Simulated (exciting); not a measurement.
**Ba L₃-edge absorption of Ba2ZrO4, all-electron BSE**

Wanted: the near-edge spectrum and the bound core excitons at the Ba L₃ edge of Ba2ZrO4.

Method: X-ray absorption, core-level Bethe-Salpeter equation, exchange and statically screened direct term, Tamm-Dancoff, all-electron LAPW+lo LDA, in exciting sodium.

## (1) Set-up

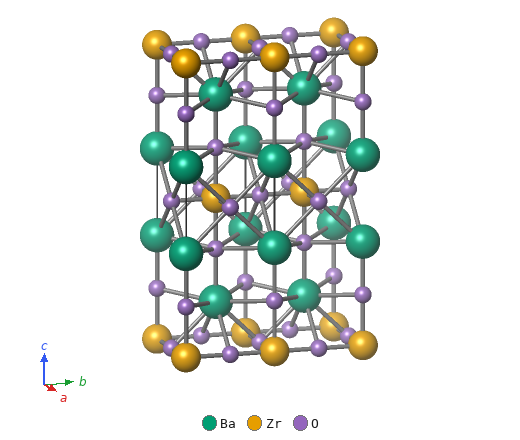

Start, viewed slightly off an axis; barium teal, zirconium orange, oxygen purple. 1×2×1 cells are drawn. This picture shows the conventional cell, with its axes. Some periodic images of atoms are drawn too.

Coordinates:

```xyz
7
Lattice="-2.1023 2.1023 6.7935 2.1023 -2.1023 6.7935 2.1023 2.1023 -6.7935" Properties=species:S:1:pos:R:3 pbc="T T T"
Ba    0.0000    0.0000    8.7989
Ba    0.0000    0.0000    4.7881
Zr    0.0000    0.0000    0.0000
O     2.1023    0.0000    0.0000
O     0.0000    2.1023    0.0000
O     0.0000    0.0000   11.2500
O     0.0000    0.0000    2.3370
```

Differences between curves are given as r.m.s. difference over r.m.s. height.

## (2) The self-consistent potential

The species files are the program's own, with muffin-tin radii set in the input.

input.xml reads:

```
<input>
  <title>Ba2ZrO4</title>
  <structure speciespath="." autormt="false" epslat="1.0e-5">
    <crystal>
      <basevect>-3.9726767448 3.9726767448 12.8378544253</basevect>
      <basevect>3.9726767448 -3.9726767448 12.8378544253</basevect>
      <basevect>3.9726767448 3.9726767448 -12.8378544253</basevect>
    </crystal>
    <species speciesfile="Ba.xml" rmt="2.457">
      <atom coord="0.6476000000 0.6476000000 0.0000000000"/>
      <atom coord="0.3524000000 0.3524000000 0.0000000000"/>
    </species>
    <species speciesfile="Zr.xml" rmt="2.234">
      <atom coord="0.0000000000 0.0000000000 0.0000000000"/>
    </species>
    <species speciesfile="O.xml" rmt="1.620">
      <atom coord="0.0000000000 0.5000000000 0.5000000000"/>
      <atom coord="0.5000000000 0.0000000000 0.5000000000"/>
      <atom coord="0.8280000000 0.8280000000 0.0000000000"/>
      <atom coord="0.1720000000 0.1720000000 0.0000000000"/>
    </species>
  </structure>
  <groundstate do="fromscratch" xctype="LDA_PW" ngridk="3 3 4" rgkmax="6.5" gmaxvr="14" nempty="8" swidth="0.001" maxscl="100" epsengy="1e-5"/>
</input>
```

Run with:

```
> OMP_NUM_THREADS=1 mpirun -n 4 exciting
```

Numbers of over 12 decimals in the logs are rounded to 6 here.

Log:

```text
EXCITING SODIUM started
********************************************************************************
* Ground-state run starting from atomic densities                              *
********************************************************************************
+ Starting initialization                                                      +
[... lattice and species ...]
 Spin treatment                             :    spin-unpolarised
 Number of Bravais lattice symmetries       :      16
[...]
+ Self-consistent loop stopped                                                 +
 STATE.OUT is written
********************************************************************************
* Groundstate module stopped                                                   *
********************************************************************************
 Total time spent (seconds)                 :       171.16
- CAUTION! Warnings have been written in file WARNING.OUT !                    -
| EXCITING SODIUM stopped                                                      =
[key lines of the parts left out:]
Total energy                               :    -20161.33644365
Fermi energy                               :         0.26412606
```

Run time: 2.9 min. Hardware: 4 MPI ranks of Arm Neoverse V1, shared host.

The warnings file holds hints only, no warning.

The mesh shows a gap of 2.59 eV. Core levels (Dirac, from the valence top):

| atom | level | energy (eV) |
| --- | --- | --- |
| Ba | 2p3/2 | -5148.6 |
| Ba | 3s1/2 | -1231.1 |
| Ba | 3p1/2 | -1088.8 |
| Ba | 3p3/2 | -1015.1 |
| Ba | 3d3/2 | -764.5 |
| Ba | 3d5/2 | -748.8 |
| Ba | 4s1/2 | -233.9 |
| Ba | 4p1/2 | -182.1 |
| Ba | 4p3/2 | -166.7 |

## (3) A richer basis for the empty states

Each species file gets more local orbitals, built from u and its energy derivative at 0.15 Ha and u at 0.9 Ha.

input.xml is that of step 2.

SPECIES.xml, added lines reads:

```
<lo l="L">  <!-- L = 0, 1, 2, and 3 from Cs on -->
  <wf matchingOrder="0" trialEnergy="0.1500" searchE="false"/>
  <wf matchingOrder="1" trialEnergy="0.1500" searchE="false"/>
  <wf matchingOrder="0" trialEnergy="0.9000" searchE="false"/>
</lo>
```

Run with:

```
> OMP_NUM_THREADS=1 mpirun -n 4 exciting
```

Log:

```text
EXCITING SODIUM started
********************************************************************************
* Ground-state run starting from atomic densities                              *
********************************************************************************
+ Starting initialization                                                      +
[... lattice and species ...]
 Spin treatment                             :    spin-unpolarised
 Number of Bravais lattice symmetries       :      16
[...]
+ Self-consistent loop stopped                                                 +
 STATE.OUT is written
********************************************************************************
* Groundstate module stopped                                                   *
********************************************************************************
 Total time spent (seconds)                 :       161.73
- CAUTION! Warnings have been written in file WARNING.OUT !                    -
| EXCITING SODIUM stopped                                                      =
[key lines of the parts left out:]
Total energy                               :    -20161.33810781
Fermi energy                               :         0.26451072
```

The job ended after 2.7 min (4 MPI ranks).

Against the first ground state the total energy moves by -6 meV an atom and the gap by 0.00 eV.

## (4) Screening, kernels and BSE for Ba atom 1

The absorber has 1 O at 2.45 Å, 4 O at 2.91 Å and 4 O at 2.99 Å (9-fold, site symmetry 4mm).

input.xml: that of step 3 with these lines changed.

```diff
@@ -22,3 +22,19 @@
   </structure>
-  <groundstate do="fromscratch" xctype="LDA_PW" ngridk="3 3 4" rgkmax="6.5" gmaxvr="14" nempty="8" swidth="0.001" maxscl="100" epsengy="1e-5"/>
+  <groundstate do="skip" xctype="LDA_PW" ngridk="3 3 4" rgkmax="6.5" gmaxvr="14" nempty="8" swidth="0.001" maxscl="100" epsengy="1e-5"/>
+  <xs xstype="BSE" ngridk="2 2 3" ngridq="2 2 3" vkloff="0.097 0.273 0.493" rgkmax="6.5" nempty="74" gqmax="3" lmaxapwwf="5" lmaxemat="3" broad="0.06100" tevout="true">
+    <energywindow intv="188.860 190.477" points="439"/>
+    <screening screentype="full" nempty="103"/>
+    <BSE xas="true" xasspecies="1" xasatom="1" xasedge="L3" bsetype="singlet" nstlxas="1 70"/>
+    <qpointset>
+      <qpoint>0 0 0</qpoint>
+    </qpointset>
+    <plan>
+      <doonly task="xsgeneigvec"/>
+      <doonly task="writepmatxs"/>
+      <doonly task="scrgeneigvec"/>
+      <doonly task="scrwritepmat"/>
+      <doonly task="screen"/>
+      <doonly task="scrcoulint"/>
+    </plan>
+  </xs>
 </input>
```

input.xml for the exchange start (cutoff and plan only) reads:

```
  gqmax="2"
  <plan>
    <doonly task="exccoulint"/>
  </plan>
```

input.xml for the last start (plan only) reads:

```
  <plan>
    <doonly task="bse"/>
  </plan>
```

Run with:

```
> OMP_NUM_THREADS=1 mpirun -n 4 exciting
> OMP_NUM_THREADS=1 mpirun -n 4 exciting
> OMP_NUM_THREADS=4 exciting
```

Log:

```text
| EXCITING SODIUM started for task xsgeneigvec ( 301)                          =
One-shot GS runs for BSE calculations
One-shot GS runs for k+qmt/2 grids
Info(xsgeneigvec): Generating eigenvectors for Q-point      1
Info(xsgeneigvec): Generation of eigenvectors finished
| EXCITING SODIUM started for task writepmatxs ( 320)                          =
Info(writepmatxs): Momentum matrix elements finished
| EXCITING SODIUM started for task scrgeneigvec ( 401)                         =
One-shot GS runs for BSE calculations
One-shot GS runs for k+qmt/2 grids
[...]
Info(setup_bse_block): Setting up RR part of hamiltonian
Info(setup_bse_block): Singlet spin state
Info(bse): Diagonalizing RR Hamiltonian (TDA)
Info(bse): Invoking Lapack routine ZHEEVR
      3360 eigen solutions found in the interval:
         i1=       1 i2=    3360
Info(bse): Writing excition energies and oscillator strengths to text file.
Info(makespectrum_dist): Making spectrum using formula for coupling with time reversed AR basis.
Info(makespectrum_dist): Using formalism for vanishing momentum transfer.
Info(writederived): Writing quantities derived from the macroscopic dielectric function.
Info(bselauncher): Spectrum finished for iqmt=  1
Info(bselauncher): All done for BSE type singlet
```

Run time: 21 min. Hardware: 4 MPI ranks.

Wall time by task: xsgeneigvec 14 s, writepmatxs 10 s, scrgeneigvec 11 s, scrwritepmat 7.2 s, screen 4.9 min, scrcoulint 5 min, exccoulint 10 min, bse 20 s.

The Ba L₃ spectrum of Ba atom 1 (energy from the Kohn–Sham onset, core level to the lowest empty state found on the meshes used, 5151.14 eV; the ground-state mesh sets it, and the shifted mesh has its lowest transition 0.34 eV above it; Im ε scaled to the maximum of the singlet run; cut below the end of the band set):

| E (eV) | isotropic | ε ⊥ c | ε ∥ c |
| --- | --- | --- | --- |
| -11.0 | 0.03 | 0.03 | 0.03 |
| -10.0 | 0.03 | 0.03 | 0.03 |
| -9.0 | 0.04 | 0.04 | 0.04 |
| -8.0 | 0.04 | 0.04 | 0.04 |
| -7.0 | 0.05 | 0.06 | 0.05 |
| -6.0 | 0.07 | 0.07 | 0.07 |
| -5.0 | 0.09 | 0.09 | 0.09 |
| -4.0 | 0.12 | 0.12 | 0.11 |
| -3.0 | 0.17 | 0.18 | 0.16 |
| -2.0 | 0.27 | 0.28 | 0.25 |
| -1.0 | 0.45 | 0.46 | 0.41 |
| 0.0 | 0.72 | 0.75 | 0.68 |
| 1.0 | 0.96 | 0.96 | 0.96 |
| 2.0 | 0.97 | 0.96 | 0.99 |
| 3.0 | 0.78 | 0.77 | 0.80 |
| 4.0 | 0.60 | 0.59 | 0.63 |
| 5.0 | 0.47 | 0.46 | 0.51 |
| 6.0 | 0.39 | 0.37 | 0.42 |
| 7.0 | 0.33 | 0.32 | 0.35 |
| 8.0 | 0.28 | 0.28 | 0.28 |
| 9.0 | 0.25 | 0.25 | 0.24 |
| 10.0 | 0.24 | 0.24 | 0.23 |
| 11.0 | 0.25 | 0.25 | 0.24 |
| 12.0 | 0.26 | 0.26 | 0.25 |
| 13.0 | 0.26 | 0.26 | 0.26 |
| 14.0 | 0.26 | 0.26 | 0.27 |
| 15.0 | 0.26 | 0.27 | 0.25 |
| 16.0 | 0.27 | 0.27 | 0.25 |
| 17.0 | 0.27 | 0.28 | 0.25 |
| 18.0 | 0.28 | 0.29 | 0.26 |
| 19.0 | 0.29 | 0.30 | 0.26 |
| 20.0 | 0.29 | 0.30 | 0.26 |
| 21.0 | 0.27 | 0.28 | 0.25 |
| 22.0 | 0.24 | 0.25 | 0.23 |
| 23.0 | 0.22 | 0.22 | 0.21 |
| 24.0 | 0.20 | 0.20 | 0.20 |

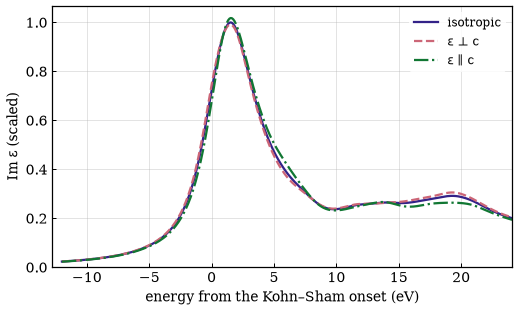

The Ba L₃ edge of Ba atom 1.

Maxima (height): 1.5 eV (1.00) and 19.3 eV (0.29).

The Hamiltonian has 3360 rows. The lowest groups of eigenvalues and the brightest ones, on the scale above (the program counts from the shifted mesh's onset, 0.34 eV higher). Core spinors bring spin-forbidden partners, so dark means forbidden by spin or by symmetry, and the shifted mesh splits states that symmetry would keep together:

| energy (eV) | states within 10 meV | relative strength |
| --- | --- | --- |
| -5.364 | 4 | 1.5e-4 |
| -5.343 | 5 | 1.5e-4 |
| -5.331 | 3 | dark |
| -5.238 | 4 | 5.2e-4 |
| -5.227 | 4 | 1.8e-4 |
| -5.193 | 4 | 1.8e-4 |
| -0.263 | 4 | 0.082 |
| 0.163 | 4 | 1.00 |
| 1.060 | 4 | 0.38 |
| 1.096 | 4 | 0.33 |
| 1.208 | 8 | 0.46 |
| 1.278 | 4 | 0.33 |
| 1.496 | 8 | 0.36 |
| 2.003 | 4 | 0.34 |

## (5) Independent particles

input.xml: that of step 4 with these lines changed.

```diff
@@ -26,3 +26,3 @@
     <screening screentype="full" nempty="103"/>
-    <BSE xas="true" xasspecies="1" xasatom="1" xasedge="L3" bsetype="singlet" nstlxas="1 70"/>
+    <BSE xas="true" xasspecies="1" xasatom="1" xasedge="L3" bsetype="IP" nstlxas="1 70"/>
     <qpointset>
@@ -31,8 +31,3 @@
     <plan>
-      <doonly task="xsgeneigvec"/>
-      <doonly task="writepmatxs"/>
-      <doonly task="scrgeneigvec"/>
-      <doonly task="scrwritepmat"/>
-      <doonly task="screen"/>
-      <doonly task="scrcoulint"/>
+      <doonly task="bse"/>
     </plan>
```

Run with:

```
> OMP_NUM_THREADS=4 exciting
```

Log:

```text
| EXCITING SODIUM started for task bse ( 445)                                  =
Info(bselauncher): Init time:    1.580777
Info(bselauncher): Setting up and diagonalizing BSE Hamiltonian.
Info(bselauncher): Using momentum transfer vectors from list :   1 to  1
Info(bselauncher): Distributing qmt-points over   1 processes.
Info(bselauncher): BSE type: IP
Info(bselauncher): Momentum transfer list index: iqmt=  1
Info(bselauncher): Momentum transfer: vqmtl=   0.000   0.000   0.000
Info(bse): Inspecting occupations...
Info(setranges_modxs): Number of non-reduced k-points:       12
[...]
highest unoccupied state: 108
  Opening gap with a scissor of:      0.000/H      0.000/eV
Info(select_transitions): Number of participating transitions:    3360
Info(bse): Selecting transitions...
Info(bse):bsegap (eV):  5151.481348
Info(bse): IP requested, nothing much to do
Info(bse): Writing excition energies and oscillator strengths to text file.
Info(makespectrum_dist): Making spectrum using formula for coupling with time reversed AR basis.
Info(makespectrum_dist): Using formalism for vanishing momentum transfer.
Info(writederived): Writing quantities derived from the macroscopic dielectric function.
Info(bselauncher): Spectrum finished for iqmt=  1
Info(bselauncher): All done for BSE type IP
```

Elapsed: 3 s, on 4 threads.

Maxima (height): 5.6 eV (0.74) and 21.5 eV (0.38). Against the singlet run the r.m.s. difference is 65 %. Moving the earlier curve by +4.0 eV leaves 21 %. The highest maximum lies at 5.6 eV (0.74), against 1.5 eV (1.00).

## (6) Exchange alone

input.xml: that of step 5 with these lines changed.

```diff
@@ -26,3 +26,3 @@
     <screening screentype="full" nempty="103"/>
-    <BSE xas="true" xasspecies="1" xasatom="1" xasedge="L3" bsetype="IP" nstlxas="1 70"/>
+    <BSE xas="true" xasspecies="1" xasatom="1" xasedge="L3" bsetype="RPA" nstlxas="1 70"/>
     <qpointset>
```

Run with:

```
> OMP_NUM_THREADS=4 exciting
```

Log:

```text
| EXCITING SODIUM started for task bse ( 445)                                  =
Info(bselauncher): Init time:    1.584888
Info(bselauncher): Setting up and diagonalizing BSE Hamiltonian.
Info(bselauncher): Using momentum transfer vectors from list :   1 to  1
Info(bselauncher): Distributing qmt-points over   1 processes.
Info(bselauncher): BSE type: RPA
Info(bselauncher): Momentum transfer list index: iqmt=  1
Info(bselauncher): Momentum transfer: vqmtl=   0.000   0.000   0.000
Info(bse): Inspecting occupations...
Info(setranges_modxs): Number of non-reduced k-points:       12
[...]
Info(setup_bse_block): Setting up RR part of hamiltonian
Info(setup_bse_block): Using RPA approximation
Info(bse): Diagonalizing RR Hamiltonian (TDA)
Info(bse): Invoking Lapack routine ZHEEVR
      3360 eigen solutions found in the interval:
         i1=       1 i2=    3360
Info(bse): Writing excition energies and oscillator strengths to text file.
Info(makespectrum_dist): Making spectrum using formula for coupling with time reversed AR basis.
Info(makespectrum_dist): Using formalism for vanishing momentum transfer.
Info(writederived): Writing quantities derived from the macroscopic dielectric function.
Info(bselauncher): Spectrum finished for iqmt=  1
Info(bselauncher): All done for BSE type RPA
```

Elapsed: 21 s, on 4 threads.

Maxima (height): 5.6 eV (0.74) and 21.5 eV (0.38). The spectrum is that of the independent-particle run within 1 %.

(Continued in part 2 of 2.)

[Banner, clock and machine lines of the logs are left out without a mark of their own.]

[Logs are printed without paths, hosts, clocks, repeated set-up lines and the standing remarks that a program may print on its own settings, such as how far it seeks lower states.]

[Hosts, paths, dates, database ids (printed as entryN), source tags and the programs' standing remarks are cut or masked in the printed files.]
